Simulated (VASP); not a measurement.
**MnS (Browneite): accuracy against cost in the precision settings and k-mesh**

How sensitive are energy and pressure of MnS (Browneite) to the precision settings and k-mesh? The series runs use LDA. The precision settings tried: PREC = Low; PREC = Medium; PREC = Normal; PREC = Single; PREC = Accurate; LREAL = Auto; ADDGRID = .TRUE.; LASPH = .TRUE.. The k-mesh tried: 2 2 2; 3 3 3; 4 4 4; 5 5 5; 6 6 6; 8 8 8; 10 10 10; 13 13 13. The start is a cell from a database of measured crystal structures.

Main program and level: VASP 6.6.1; LDA, spin-polarised from a ferromagnetic start (one magnetic atom a cell); plane waves and PAW (Mn_pv, S).

### 1. Set-up

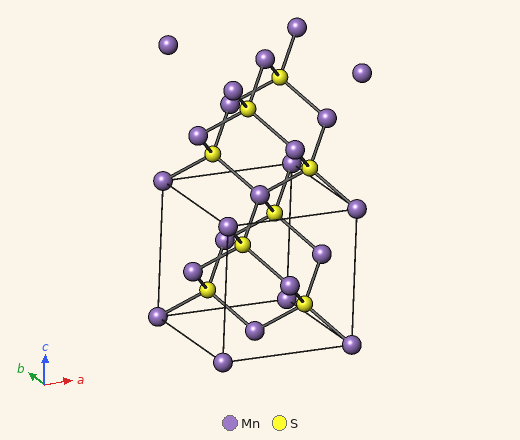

The starting structure, seen slightly off an axis (manganese light purple, sulfur yellow). 1×1×2 cells are drawn. This picture shows the conventional cell, with its axes. Bonds to atoms that aren't drawn are left out. Some periodic images of atoms are drawn too.

Coordinates:

```cif
data_structure
_symmetry_space_group_name_H-M 'F-43m'
_symmetry_Int_Tables_number 216
_cell_length_a 5.6000
_cell_length_b 5.6000
_cell_length_c 5.6000
_cell_angle_alpha 90.000
_cell_angle_beta 90.000
_cell_angle_gamma 90.000
_cell_volume 175.62
loop_
_atom_site_label
_atom_site_type_symbol
_atom_site_symmetry_multiplicity
_atom_site_Wyckoff_symbol
_atom_site_fract_x
_atom_site_fract_y
_atom_site_fract_z
_atom_site_occupancy
Mn1 Mn 4 a 0.00000 0.00000 0.00000 1
S1 S 4 d 0.25000 0.25000 0.75000 1
```

### 2. Precision settings: PREC = Low

PREC sets the FFT grids, and LREAL, ADDGRID and LASPH trade speed for accuracy. LDA, the lowest rung, knows the local density alone.

The input, INCAR:

```
SYSTEM = MnS
PREC = Low
ENCUT = 400
EDIFF = 1E-06
NELM = 100
ISMEAR = -1
SIGMA = 0.05
LREAL = .FALSE.
ALGO = Normal
GGA = CA
NBANDS = 19
ISPIN = 2
MAGMOM = 4 0
LMAXMIX = 4
LORBIT = 11
LWAVE = .FALSE.
LCHARG = .FALSE.
KPAR = 2
ISIF = 2
```

The input, POSCAR:

```
MnS
1.0
    0.0000000000      2.8000000000      2.8000000000
    2.8000000000      0.0000000000      2.8000000000
    2.8000000000      2.8000000000      0.0000000000
Mn S
1 1
Direct
    0.0000000000      0.0000000000      0.0000000000
    0.2500000000      0.2500000000      0.2500000000
```

The input, KPOINTS:

```
Automatic mesh
0
Gamma
6 6 6
0 0 0
```

PAW data sets: Mn_pv and S (PBE family, release 64).

On the command line:

```bash
$ mpirun -np 2 vasp_std
```

The program printed:

```text
[banner, memory and clock lines left out]
running    2 mpi-ranks, on    1 nodes
 distrk:  each k-point on    1 cores,    2 groups
 distr:  one band on    1 cores,    1 groups

 POSCAR found type information on POSCAR MnS
 POSCAR found :  2 types and       2 ions
|                                                                             |
|               ----> ADVICE to this user running VASP <----                  |
|                                                                             |
|     You enforced a specific xc type in the INCAR file but a different       |
|     [... a line on the potential file left out ...]
|     I HOPE YOU KNOW WHAT YOU ARE DOING!                                     |
|                                                                             |

 LDA part: xc-table for (Slater(with rela. corr.)+CA(PZ))
 , standard interpolation
 POSCAR, INCAR and KPOINTS ok, starting setup
 FFT: planning ... GRIDC
 FFT: planning ... GRID_SOFT
 FFT: planning ... GRID
 WAVECAR not read
 entering main loop
       N       E                     dE             d eps       ncg     rms          rms(c)
DAV:   1     0.120098675486E+03    0.12010E+03   -0.91243E+03  1296   0.808E+02
DAV:   2    -0.933224882075E+01   -0.12943E+03   -0.12214E+03  1276   0.243E+02
DAV:   3    -0.161590305475E+02   -0.68268E+01   -0.67352E+01  1444   0.614E+01
DAV:   4    -0.162494893722E+02   -0.90459E-01   -0.90409E-01  1379   0.733E+00
DAV:   5    -0.162510233759E+02   -0.15340E-02   -0.15340E-02  1370   0.996E-01    0.104E+01
DAV:   6    -0.151462827959E+02    0.11047E+01   -0.81771E+00  1315   0.333E+01    0.108E+01
DAV:   7    -0.148818718709E+02    0.26441E+00   -0.12951E+00  1324   0.168E+01    0.559E+00
DAV:   8    -0.148836764561E+02   -0.18046E-02   -0.41400E-02  1354   0.168E+00    0.311E+00
DAV:   9    -0.148659718147E+02    0.17705E-01   -0.24515E-02  1408   0.158E+00    0.102E+00
DAV:  10    -0.148731161929E+02   -0.71444E-02   -0.11142E-02  1315   0.110E+00    0.212E-01
DAV:  11    -0.148729506161E+02    0.16558E-03   -0.13319E-03  1354   0.216E-01    0.115E-01
DAV:  12    -0.148729562748E+02   -0.56587E-05   -0.12778E-04  1330   0.763E-02    0.715E-02
DAV:  13    -0.148729543305E+02    0.19443E-05   -0.84920E-06  1338   0.331E-02    0.556E-02
DAV:  14    -0.148729646864E+02   -0.10356E-04   -0.79681E-06  1323   0.358E-02    0.798E-03
DAV:  15    -0.148729649951E+02   -0.30870E-06   -0.10180E-06   949   0.731E-03
   1 F= -.14872965E+02 E0= -.14867125E+02  d E =-.116794E-01  mag=     4.6873
```

It took 4.8 s on 2 MPI ranks of Intel Xeon Platinum 8259CL at 2.50GHz (Skylake/Cascade Lake), shared host; peak memory 0.22 GiB; 8.6 s of CPU time.

The logs omit lines about the potential files and the build; timing stands in the text.

From OUTCAR (step 2):

```text
ion  position               nearest neighbor table
   1  0.000  0.000  0.000-   2 2.42   2 2.42   2 2.42   2 2.42
   2  0.250  0.250  0.250-   1 2.42   1 2.42   1 2.42   1 2.42

  LATTYP: Found a face centered cubic cell.
 ALAT       =     5.6000000000

 Subroutine GETGRP returns: Found 24 space group operations
 (whereof 24 operations were pure point group operations)

The static configuration has the point symmetry T_d .

 Found     16 irreducible k-points:

   k-points           NKPTS =     16   k-points in BZ     NKDIM =     16   number of bands    NBANDS=     19

   dimension x,y,z NGX =    20 NGY =   20 NGZ =   20
   dimension x,y,z NGXF=    24 NGYF=   24 NGZF=   24

   ENCUT  =  400.0 eV  29.40 Ry    5.42 a.u.   6.46  6.46  6.46*2*pi/ulx,y,z

   NELECT =      19.0000    total number of electrons

 k-points in reciprocal lattice and weights: Automatic mesh
   0.00000000  0.00000000  0.00000000       0.005
   0.16666667  0.00000000  0.00000000       0.037
   0.33333333  0.00000000  0.00000000       0.037
   0.50000000  0.00000000  0.00000000       0.019
   0.16666667  0.16666667  0.00000000       0.028
   0.33333333  0.16666667  0.00000000       0.111
   0.50000000  0.16666667  0.00000000       0.111
  -0.33333333  0.16666667  0.00000000       0.111
  -0.16666667  0.16666667  0.00000000       0.056
[...]
-0.33333333  0.33333333  0.16666667       0.111
  -0.33333333  0.50000000  0.16666667       0.056

 average (electrostatic) potential at core
       1 -70.3870       2 -87.5404

 E-fermi :   3.9675

 spin component 1
 k-point     1 :       0.0000    0.0000    0.0000
  band No.  band energies     occupation
    ...
      5      -0.5796      1.00000
      6      -0.5796      1.00000
      7      -0.5796      1.00000
      8       1.2242      1.00000
      9       1.2242      1.00000
     10       4.5486      0.00001
     11       4.5486      0.00001
     12       4.5487      0.00001
     13       5.1049      0.00000
     14      10.0474      0.00000
    ...

 k-point     2 :       0.1667    0.0000    0.0000
  band No.  band energies     occupation
    ...
      6      -0.5175      1.00000
      7      -0.5175      1.00000
      8       1.2137      1.00000
      9       1.2137      1.00000
     10       3.3763      0.99999
     11       4.2962      0.00139
     12       4.2962      0.00139
     13       6.2138      0.00000
     14       9.8186      0.00000
     15      10.4106      0.00000
    ...

 k-point     3 :       0.3333    0.0000    0.0000
  band No.  band energies     occupation
    ...
      8       1.2594      1.00000
      9       1.2594      1.00000
     10       2.0831      1.00000
     11       3.7980      0.96738
     12       3.7980      0.96736
     13       7.0007      0.00000
     14      10.3071      0.00000
     15      10.6121      0.00000
     16      10.6121      0.00000
     17      14.5910      0.00000
    ...

 k-point     4 :       0.5000    0.0000    0.0000
  band No.  band energies     occupation
    ...
      8       1.3324      1.00000
      9       1.3324      1.00000
     10       1.5360      1.00000
     11       3.5307      0.99984
     12       3.5307      0.99984
     13       7.0925      0.00000
     14      10.4954      0.00000
     15      10.4954      0.00000
     16      10.9867      0.00000
     17      15.0232      0.00000
    ...

 k-point     5 :       0.1667    0.1667    0.0000
  band No.  band energies     occupation
    ...
      8       1.1249      1.00000
      9       1.2792      1.00000
     10       3.5841      0.99953
     11       3.9029      0.78428
     12       3.9030      0.78420
     13       6.6180      0.00000
     14       9.1825      0.00000
     15      10.9124      0.00000
     16      10.9124      0.00000
     17      12.5047      0.00000
    ...

 k-point     6 :       0.3333    0.1667    0.0000
  band No.  band energies     occupation
    ...
      8       1.1123      1.00000
      9       1.3311      1.00000
     10       2.4556      1.00000
     11       3.3783      0.99999
     12       3.4944      0.99992
     13       7.5329      0.00000
     14       9.2512      0.00000
     15      10.6148      0.00000
     16      11.4438      0.00000
     17      13.1797      0.00000
    ...

  Total       -1.8855086     -1.8855086     -1.8855086     -0.0000000     -0.0000000     -0.0000000
  in kB      -68.8073770    -68.8073770    -68.8073770     -0.0000000     -0.0000000     -0.0000000
  external PRESSURE =     -68.8073770 kB  Pullay stress =       0.0000000 kB

  energy-cutoff  :      400.00
  volume of cell :       43.90
      direct lattice vectors                 reciprocal lattice vectors
     0.000000000  2.800000000  2.800000000    -0.178571429  0.178571429  0.178571429
     2.800000000  0.000000000  2.800000000     0.178571429 -0.178571429  0.178571429
     2.800000000  2.800000000  0.000000000     0.178571429  0.178571429 -0.178571429

 POSITION                                       TOTAL-FORCE (eV/Angst)
 -----------------------------------------------------------------------------------
      0.00000      0.00000      0.00000         0.000000      0.000000      0.000000
      1.40000      1.40000      1.40000        -0.000000     -0.000000     -0.000000
 -----------------------------------------------------------------------------------
    total drift:                               -0.000112     -0.000112     -0.000122

  FREE ENERGIE OF THE ION-ELECTRON SYSTEM (eV)
  ---------------------------------------------------
  free  energy   TOTEN  =       -14.8729649951 eV

  energy  without entropy=      -14.8612856068  energy(sigma->0) =      -14.86712530

 total charge
# of ion       s       p       d       tot
------------------------------------------
    1        0.267   6.215   4.939  11.420
    2        1.309   2.382   0.000   3.691
--------------------------------------------------
tot          1.576   8.596   4.939  15.111

 magnetization (x)
# of ion       s       p       d       tot
------------------------------------------
    1        0.043   0.057   4.041   4.141
    2        0.010   0.067   0.000   0.077
--------------------------------------------------
tot          0.053   0.124   4.041   4.217

[... 6 further parts left out ...]
```

The cell holds one magnetic atom, so no antiferromagnetic order fits into it. The k-mesh is coarse for a metal. The PAW data sets were made with PBE, though LDA sets exist; this is a small mismatch.

This step gave:

| Item | Value |
| --- | --- |
| SCF cycles | 15 |
| electrons | 19 |
| bands | 19 |
| irreducible k-points | 16 |
| symmetry operations | 24 |
| free energy (TOTEN) | -14.87 eV |
| energy at zero smearing | -14.87 eV |
| Fermi energy | 3.967 eV |
| pressure | -6.881 GPa |
| moment of the cell, from the last line of the log | 4.687 μB |
| metallic | yes |

Spin moment in the PAW sphere by atom:

| atom | spin moment in the PAW sphere (μB) |
| --- | --- |
| Mn1 | 4.14 |
| S2 | 0.08 |

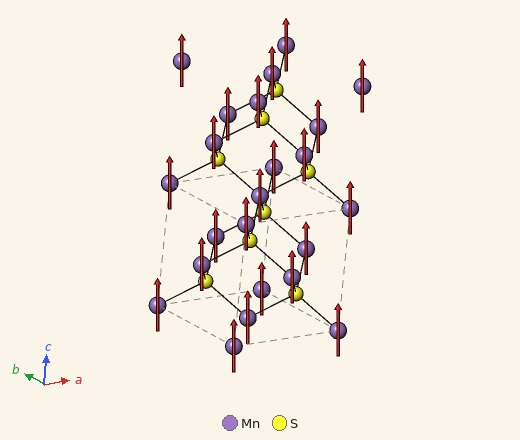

Spin moment in the PAW sphere as arrows, the longest 4.14 μB. Up and down stand for the sign. Arrows give size and sign along the axis of quantisation, drawn up and down the page. Bonds to atoms that aren't drawn are left out. 1×1×2 conventional cells are drawn. Some periodic images of atoms are drawn too.

The series starts at -7.4336 eV an atom and -6.88 GPa, after 15 cycles in 4.8 s.

### 3. Precision settings: PREC = Medium

INCAR: that of step 2 with these lines changed.

```diff
@@ -1,3 +1,3 @@
 SYSTEM = MnS
-PREC = Low
+PREC = Medium
 ENCUT = 400
```

POSCAR is that of step 2.

KPOINTS is that of step 2.

On the command line:

```bash
$ mpirun -np 2 vasp_std
```

The program printed:

```text
[banner, memory and clock lines left out]
running    2 mpi-ranks, on    1 nodes
[...]
[... a notice as in an earlier step ...]

 LDA part: xc-table for (Slater(with rela. corr.)+CA(PZ))
 , standard interpolation
 POSCAR, INCAR and KPOINTS ok, starting setup
[...]
entering main loop
       N       E                     dE             d eps       ncg     rms          rms(c)
DAV:   1     0.120099524125E+03    0.12010E+03   -0.91243E+03  1296   0.808E+02
DAV:   2    -0.933142044164E+01   -0.12943E+03   -0.12214E+03  1276   0.243E+02
DAV:   3    -0.161582248787E+02   -0.68268E+01   -0.67352E+01  1444   0.614E+01
DAV:   4    -0.162486841018E+02   -0.90459E-01   -0.90409E-01  1379   0.733E+00
[...]
DAV:  13    -0.148718231552E+02    0.19673E-05   -0.85016E-06  1332   0.332E-02    0.557E-02
DAV:  14    -0.148718335411E+02   -0.10386E-04   -0.79962E-06  1323   0.358E-02    0.799E-03
DAV:  15    -0.148718338497E+02   -0.30857E-06   -0.10167E-06   949   0.733E-03
   1 F= -.14871834E+02 E0= -.14865993E+02  d E =-.116808E-01  mag=     4.6872
```

Elapsed: 4.8 s, on 2 MPI ranks; peak memory 0.23 GiB; 8.6 s of CPU time.

Parts of OUTCAR (step 3):

```text
  Total       -1.8632703     -1.8632703     -1.8632703     -0.0000000     -0.0000000      0.0000000
  in kB      -67.9958407    -67.9958407    -67.9958407     -0.0000000     -0.0000000      0.0000000
  external PRESSURE =     -67.9958407 kB  Pullay stress =       0.0000000 kB

 POSITION                                       TOTAL-FORCE (eV/Angst)
 -----------------------------------------------------------------------------------
      0.00000      0.00000      0.00000        -0.000000      0.000000      0.000000
      1.40000      1.40000      1.40000         0.000000     -0.000000     -0.000000
 -----------------------------------------------------------------------------------
    total drift:                               -0.000005     -0.000005     -0.000008

  FREE ENERGIE OF THE ION-ELECTRON SYSTEM (eV)
  ---------------------------------------------------
  free  energy   TOTEN  =       -14.8718338497 eV

  energy  without entropy=      -14.8601530071  energy(sigma->0) =      -14.86599343

 magnetization (x)
# of ion       s       p       d       tot
------------------------------------------
    1        0.043   0.057   4.041   4.140
    2        0.010   0.067   0.000   0.077
--------------------------------------------------
tot          0.053   0.124   4.041   4.217

[... 2 parts as in an earlier step ...]

[... 1 further part left out ...]
[key lines of the parts left out:]
E-fermi :   3.9675
```

Against the first of the series the energy moves by +0.57 meV an atom and the pressure by +0.08 GPa, after 15 cycles in 4.8 s.

### 4. Precision settings: PREC = Normal

INCAR: that of step 3 with these lines changed.

```diff
@@ -1,3 +1,3 @@
 SYSTEM = MnS
-PREC = Medium
+PREC = Normal
 ENCUT = 400
```

POSCAR is that of step 3.

KPOINTS is that of step 3.

On the command line:

```bash
$ mpirun -np 2 vasp_std
```

The program printed:

```text
[... set-up lines as in an earlier step ...]
 entering main loop
       N       E                     dE             d eps       ncg     rms          rms(c)
DAV:   1     0.120099467393E+03    0.12010E+03   -0.91243E+03  1296   0.808E+02
DAV:   2    -0.933152168584E+01   -0.12943E+03   -0.12214E+03  1276   0.243E+02
DAV:   3    -0.161583172537E+02   -0.68268E+01   -0.67352E+01  1444   0.614E+01
DAV:   4    -0.162487764736E+02   -0.90459E-01   -0.90409E-01  1379   0.733E+00
[...]
DAV:  13    -0.148719200596E+02    0.19786E-05   -0.85095E-06  1332   0.332E-02    0.557E-02
DAV:  14    -0.148719304521E+02   -0.10393E-04   -0.80049E-06  1323   0.358E-02    0.799E-03
DAV:  15    -0.148719307604E+02   -0.30829E-06   -0.10181E-06   949   0.733E-03
   1 F= -.14871931E+02 E0= -.14866090E+02  d E =-.116806E-01  mag=     4.6872
```

Wall time 5.2 s (2 MPI ranks); peak memory 0.24 GiB; 9.3 s of CPU time.

From OUTCAR (step 4):

```text
  Total       -1.8502775     -1.8502775     -1.8502775      0.0000000      0.0000000      0.0000000
  in kB      -67.5216982    -67.5216982    -67.5216982      0.0000000      0.0000000      0.0000000
  external PRESSURE =     -67.5216982 kB  Pullay stress =       0.0000000 kB

 POSITION                                       TOTAL-FORCE (eV/Angst)
 -----------------------------------------------------------------------------------
      0.00000      0.00000      0.00000         0.000000      0.000000      0.000000
      1.40000      1.40000      1.40000        -0.000000     -0.000000     -0.000000
 -----------------------------------------------------------------------------------
    total drift:                                0.000001      0.000001     -0.000004

  FREE ENERGIE OF THE ION-ELECTRON SYSTEM (eV)
  ---------------------------------------------------
  free  energy   TOTEN  =       -14.8719307604 eV

  energy  without entropy=      -14.8602501997  energy(sigma->0) =      -14.86609048

[... 3 parts as in an earlier step ...]

[... 1 further part left out ...]
[key lines of the parts left out:]
E-fermi :   3.9674
```

Against the first of the series the energy moves by +0.52 meV an atom and the pressure by +0.13 GPa, after 15 cycles in 5.2 s.

### 5. Precision settings: PREC = Single

INCAR: that of step 4 with these lines changed.

```diff
@@ -1,3 +1,3 @@
 SYSTEM = MnS
-PREC = Normal
+PREC = Single
 ENCUT = 400
```

POSCAR is that of step 4.

KPOINTS is that of step 4.

On the command line:

```bash
$ mpirun -np 2 vasp_std
```

The program printed:

```text
[... set-up lines as in an earlier step ...]
 entering main loop
       N       E                     dE             d eps       ncg     rms          rms(c)
DAV:   1     0.120097859707E+03    0.12010E+03   -0.91242E+03  1296   0.808E+02
DAV:   2    -0.933270536409E+01   -0.12943E+03   -0.12214E+03  1276   0.243E+02
DAV:   3    -0.161594852361E+02   -0.68268E+01   -0.67352E+01  1444   0.614E+01
DAV:   4    -0.162499352344E+02   -0.90450E-01   -0.90400E-01  1379   0.733E+00
[...]
DAV:  13    -0.148732819460E+02    0.19872E-05   -0.85169E-06  1329   0.332E-02    0.557E-02
DAV:  14    -0.148732923480E+02   -0.10402E-04   -0.80038E-06  1320   0.358E-02    0.799E-03
DAV:  15    -0.148732926567E+02   -0.30876E-06   -0.10179E-06   949   0.733E-03
   1 F= -.14873293E+02 E0= -.14867453E+02  d E =-.116795E-01  mag=     4.6872
```

Wall time 10 s (2 MPI ranks); peak memory 0.23 GiB.

From OUTCAR (step 5):

```text
  Total       -1.8430642     -1.8430642     -1.8430642     -0.0000000     -0.0000000      0.0000000
  in kB      -67.2584671    -67.2584671    -67.2584671     -0.0000000     -0.0000000      0.0000000
  external PRESSURE =     -67.2584671 kB  Pullay stress =       0.0000000 kB

 POSITION                                       TOTAL-FORCE (eV/Angst)
 -----------------------------------------------------------------------------------
      0.00000      0.00000      0.00000        -0.000000     -0.000000     -0.000000
      1.40000      1.40000      1.40000         0.000000      0.000000      0.000000
 -----------------------------------------------------------------------------------
    total drift:                                0.000046      0.000046      0.000026

  FREE ENERGIE OF THE ION-ELECTRON SYSTEM (eV)
  ---------------------------------------------------
  free  energy   TOTEN  =       -14.8732926567 eV

  energy  without entropy=      -14.8616131242  energy(sigma->0) =      -14.86745289

[... 3 parts as in an earlier step ...]

[... 1 further part left out ...]
[key lines of the parts left out:]
E-fermi :   3.9674
```

Against the first of the series the energy moves by -0.16 meV an atom and the pressure by +0.15 GPa, after 15 cycles in 10 s.

[end of part 1 of 3]

[Lines on the potential files, build, host, timing and source positions are cut from VASP's logs without a mark.]

[Logs are printed without paths, hosts, clocks, repeated set-up lines and the standing remarks that a program may print on its own settings, such as how far it seeks lower states.]

[Hosts, paths, dates, database ids (printed as entryN), source tags and the programs' standing remarks are cut or masked in the printed files.]

[A measured line is paired with the nearest computed mode of its activity, which favours agreement.]

[In band tables of VASP the shares of atoms and orbitals are scaled to a sum of 1 inside the atoms' spheres.]
